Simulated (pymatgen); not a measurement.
# BaMnO₃ with part of its Mn replaced by Mg

BaMnO₃ (space group Pm3̄m, No. 221), with a = 4.033 Å (computed by DFT). Kinematic patterns for Cu Kα radiation (1.5418 Å), with 20 %, 30 % and 50 % of the Mn atoms replaced at random by Mg. Each pattern is scaled to its strongest line.

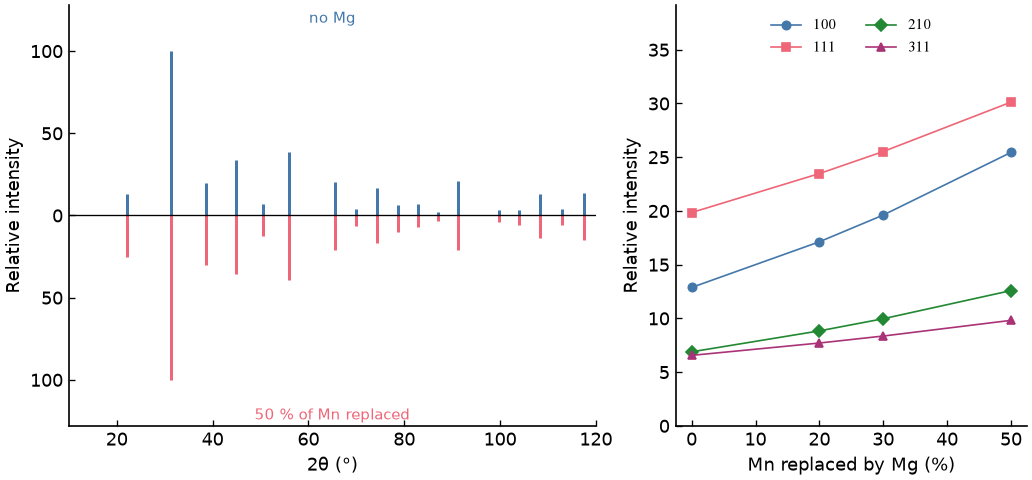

(100) at 22.04° changes most, from 13 % of the strongest line to 25 %. Mg has 12 electrons, Mn 25, so the site scatters X-rays less strongly, and lines in which it adds to or cancels the other atoms grow or fade. The cell was kept fixed, so the lines stay where they are; in a real solid solution the lattice constants would change too and shift them. The run says nothing on whether this crystal structure is the stable one.

What the underlying runs cost (pymatgen, X-ray powder pattern, BaMnO3): 4 runs, 1.6 to 1.7 s each, on 1 thread of Arm Neoverse V1, shared host.
